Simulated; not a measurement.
# H_Cs in CsH (Fm-3m): charge-transition levels and formation energies, part 2 of 2

Aim: at which Fermi levels does H_Cs in CsH (Fm-3m) change its charge? The model is a cell of 54 host atoms with 1 Cs taken out and 1 H put in.

Place-levels on HSE06 runs: charge-transition levels and formation energies with image-charge correction and potential alignment at the atomic sites.

So far. Step 7 (place-levels, PBEsol, a 2×2×2 shifted mesh): Under PBEsol the gap is 2.06 eV, (0/−1) 2.08 (outside the gap) (with band filling), (−1/−2) 2.34 (outside the gap) (with band filling) eV; the stage before (PBEsol, at other k-points) gave a gap of 2.07 eV and levels within 0.03 eV of these.

In doubt: a hybrid run on one k-point (in some of the runs), which bears on gaps, levels and energies.

### Step 10. Placing the levels, HSE06

A charged cell interacts with its images and the background, and its potential has another zero than the host's. place-levels removes the first by a point-charge model, screened by the static dielectric constant since the ions have relaxed around the charge, and the second by comparing potentials at atoms far from the defect.

The host is a run of the defect-free crystal in the same cutoffs, grids and k-points, so that basis and sampling errors cancel in part in the differences. The host is run in a cell of 2 atoms on a matching mesh. Its band edges are searched through the zone by a band path, so the gap is smaller than, or equal to, that on the mesh. Chemical potentials are energies per atom of Cs (bcc) and H (H2 molecule), run with the same functional and cutoff.

levels.hyb.yaml

```yaml
host:
  run: host.hyb.run
states: [qm2.hyb.run, qm1_M1.hyb.run, q0.hyb.run]
geometry_from:
  qm2.hyb.run: qm2.relax.run
  qm1_M1.hyb.run: qm1_M1.relax.run
  q0.hyb.run: q0.relax.run
chemical_potentials:
  Cs:
    energy: -5675.705905
    dataset: <sha256 of the dataset>
  H:
    energy: -15.897708
    dataset: "<sha256 of the dataset>"
```

On the command line:

```bash
> dft place-levels levels.hyb.yaml -- --threads 4 --pin off --max-ram 9420MiB
```

Numbers of over 12 decimals in the logs are rounded to 6 here.

What it wrote:

```text
[... repeated set-up lines and file paths are left out, and long positions are rounded to six places ...]
(0/-1) 2.838 eV above the valence edge, 0.357 eV under the conduction edge
(-1/-2) 3.026 eV above the valence edge, 0.170 eV under the conduction edge
formation energy of charge 0: +1.249 eV with the Fermi level at the valence edge
formation energy of charge -1: +4.087 eV with the Fermi level at the valence edge
formation energy of charge -2: +7.113 eV with the Fermi level at the valence edge
  edges by hse06, gap 3.196 eV; the host is sampled to repeats of 13.26 Å
  the defect's cells are sampled to repeats of 13.26 Å, like sampling
  charge 0: +0.000 eV for its dipole among its images, +0.000 omitted
  charge -1: -148016.1362 eV with its correction of +0.442 eV, at epsilon 9.67, aligned at sites: -0.2595 eV, mean over 21 atomic sites at or beyond 6.63 Å from the defect at [0.6667, 0.6667, 0.3333], with -0.000000 for the charge's moments and without [...]
[...]
of the host: (host) hybrid's levels can ripple along a path where its exchange mesh is coarse, and an extremum then takes the crest, of which none of its warnings tells: converge the edges in the exchange mesh (kpoints.mp_grid)
  of states[2] (q0.hyb.run): its only k-point is the zone centre, where a defect's energies can be off by tenths of an eV or more: see "From the zone centre to a mesh" in the quickstart; [...]
  of states[1] (qm1_M1.hyb.run): how wide its charge is, is not read beside other atoms or cores, and a band state would take no correction. [...]
  of states[0] (qm2.hyb.run): how wide its charge is, is not read beside other atoms or cores, and a band state would take no correction. [...]
```

The job ended after 0.21 s (4 threads of Arm Neoverse V1, shared host).

Under HSE06 the gap is 3.20 eV, (0/−1) 2.84, (−1/−2) 3.03 eV.

Levels between the charges placed, in eV above the valence top:

```
       gap (eV)  (0/−1)  (−1/−2)
HSE06      3.20    2.84     3.03
```

Corrections by state:

```
charge  moment (μB)  image terms and alignment (eV)  band filling (eV)  ε used  over the lowest of its charge, as the program ranks them, band filling apart (eV)
     0          0.0                           0.000                  -       -                                                                              0.000
    −1          1.0                           0.442                  -    9.67                                                                              0.000
    −2          0.0                           1.302                  -    9.67                                                                              0.000
```

From the program's caveats on the states, each cut to its opening words:

- charge 0, −1 (1 μB), −2: its only k-point is the zone centre, where a defect's energies can be off by tenths of an eV or more
- charge 0, −1 (1 μB), −2: its alignment with the host at atomic sites is doubtful: the cell is too small to show whether the defect's potential has decayed: take a larger one
- charge −1 (1 μB), −2: how wide its charge is, is not read beside other atoms or cores, and a band state would take no correction
- charge −1 (1 μB): flagged: stability check not made

The host's formation energy from the elements is -0.182 eV per atom; it sets how far the chemical potentials can move.

Limit set by the element alone; other compounds of these elements are not counted. Chemical potentials from the elements' reference states: Cs 0.00 eV, H -0.36 eV. Formation energy by charge state (Cs-rich; gap 3.20 eV):

```
charge  at valence top (eV)  at conduction bottom (eV)  correction included (eV)
     0                 1.61                       1.61                      0.00
    −1                 4.45                       1.26                      0.44
    −2                 7.48                       1.09                      1.30
```

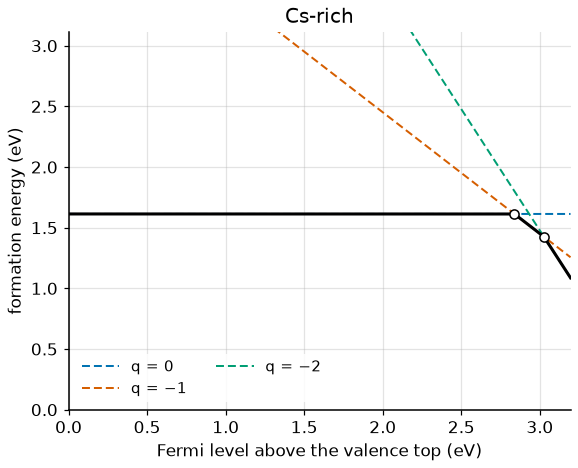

Formation energy against Fermi level; the thick line follows the lowest charge state and circles mark the transition levels.

Limit set by the element alone; other compounds of these elements are not counted. Chemical potentials from the elements' reference states: H 0.00 eV, Cs -0.36 eV. Formation energy by charge state (H-rich; gap 3.20 eV):

```
charge  at valence top (eV)  at conduction bottom (eV)  correction included (eV)
     0                 0.88                       0.88                      0.00
    −1                 3.72                       0.53                      0.44
    −2                 6.75                       0.36                      1.30
```

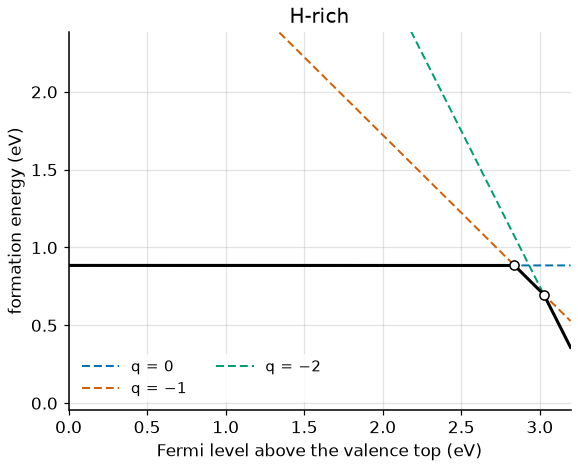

Formation energy against Fermi level; the thick line follows the lowest charge state and circles mark the transition levels.

The charge transition levels (eV, zero at the valence-band top of the host):

```
      conduction bottom  valence top
H_Cs               3.20         0.00
```

```
        level  energy (eV)
H_Cs   (0/−1)         2.84
H_Cs  (−1/−2)         3.03
```

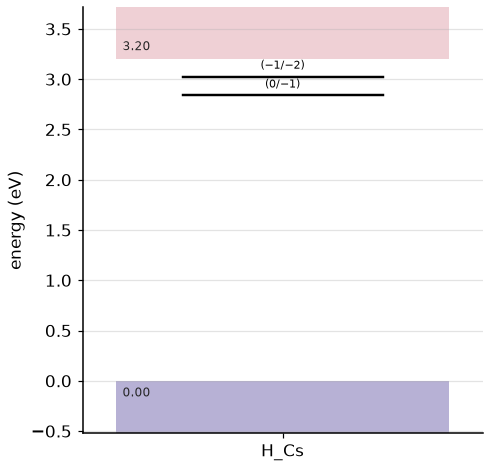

Charge transition levels. Shaded: valence and conduction bands.

### Step 11. The ladder

Levels between neighbouring charges, in eV above each run's own valence top:

```
                                               gap (eV)  (0/−1)  (−1/−2)  CPU time a state at this stage (restarts are quicker than cold starts)
     PBEsol on ideal sites, zone centre alone      2.08    0.39     2.08                                                                    47 s
      PBEsol, zone centre alone (relaxations)      2.08    2.03     2.41                                                                  14 min
                            PBEsol, (¼, ¼, ¼)      2.07    2.06     2.36                                                                 2.2 min
                   PBEsol, 2×2×2 shifted mesh      2.06    2.08     2.34                                                                 6.8 min
                 PBEsol, 2×2×2 Γ-centred mesh      2.06    2.09     2.32                                                                 7.6 min
HSE06 on PBEsol structures, zone centre alone      3.20    2.84     3.03                                                                  10 min
```

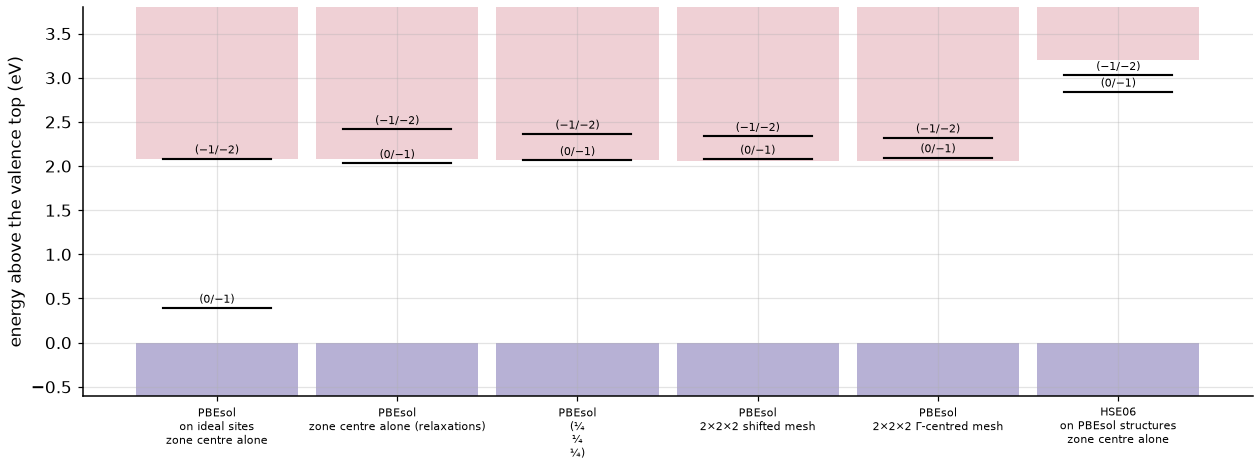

Levels between stable charges at each rung, each against its own band edges (shaded).

### Step 12. Outcome

| Quantity | Value |
| --- | --- |
| gap of the host | 3.20 eV (HSE06) |
| level (0/minus 1) | 2.84 eV above the valence top |
| level (minus 1/minus 2) | 3.03 eV above the valence top |
| lowest of the charges placed, just above the valence top (0.02 eV) | 0 |
| lowest of the charges placed, just below the conduction bottom (0.02 eV) | −2 |
| lowest formation energy at mid-gap of the charges run, Cs-rich | 1.61 eV |
| lowest formation energy at mid-gap of the charges run, H-rich | 0.88 eV |

Of the charges placed (−2, −1 and 0), the lowest changes at 2.84 eV (0/−1) and 3.03 eV (−1/−2) above the valence top, in a gap of 3.20 eV. (0/−1) and (−1/−2) lie nearer to a band edge than the share of the finite-size correction in them (0.44 and 0.86 eV), and that correction holds for a localised charge alone. Charges above 0 and below −2 were not placed, so these runs say nothing of levels that involve them. States placed: 0 at 0 μB; −1 at 1 μB; −2 at 0 μB. Other spin states or structures, where not listed, weren't placed. Under PBEsol, the change of sampling (the zone centre alone against one point at (¼, ¼, ¼)) moves a level by 0.05 eV, which is the scale of doubt on levels at the coarser sampling. At charge −2, −1 and 0 the atom put in ends up to 1.7 Å from its starting place, so the name tells the start alone and the levels can join different sites. The program doubts the alignment of potentials for at least one state, a sign that the cell is small. What this leaves open: sampling at the zone centre alone can move energies of charged and open-shell states by tenths of an eV or more in cells of this size; spin–orbit coupling, which can matter with heavy atoms, is left out; the structures are those of PBEsol; force components of up to 0.55 eV/Å remain in a run at the final settings.

[Logs are printed without paths, hosts, clocks, repeated set-up lines and the standing remarks that a program may print on its own settings, such as how far it seeks lower states.]

[Hosts, paths, dates, database ids (printed as entryN), source tags and the programs' standing remarks are cut or masked in the printed files.]

[Where a table of states has a column of steps, it counts the stored structures, which are thinned; the runs took as many ionic steps or more.]

[A defect's name tells the site on which it was built; relaxed atoms can leave that site.]

[For some hosts the program warned that the k-mesh of the response run may be too coarse for force constants and the static dielectric constant; such warnings are not shown here.]
